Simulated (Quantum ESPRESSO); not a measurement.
# Counting the atoms in a cell of ZnS

Sphalerite (ZnS) in the cubic space group F4̄3m, with a = 5.445 Å. Cell and atoms were relaxed with PBE in Quantum ESPRESSO.

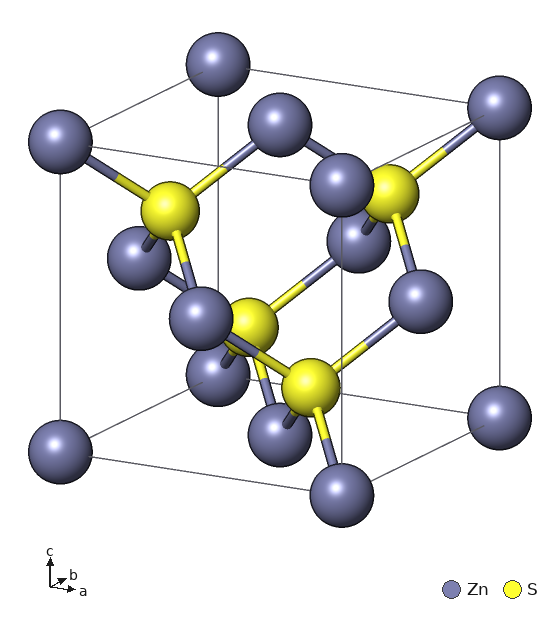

An atom on a face belongs half to this cell, one on an edge a quarter and one at a corner an eighth, since the neighbouring cells share it. That gives:

| element | place | drawn | share of each | atoms |
| --- | --- | --- | --- | --- |
| Zn | at a corner | 8 | 1/8 | 1 |
| Zn | on a face | 6 | 1/2 | 3 |
| S | inside | 4 | 1 | 4 |

So the cell holds 4 Zn and 4 S, which is four formula units of ZnS.

Its volume is 161.39 Å³ and the atoms in it weigh 389.76 u, so the density is 389.76 × 1.6605 / 161.39 = 4.01 g/cm³.

Run time: 21 s on 4 MPI ranks of Intel Xeon 6975P-C (Granite Rapids), shared host (Quantum ESPRESSO's pw.x, cell relaxation, PBE, ZnS, 2 atoms, k-mesh 6×6×6, cutoff 884.4 eV).

[This study's Quantum ESPRESSO runs used version 7.5.]
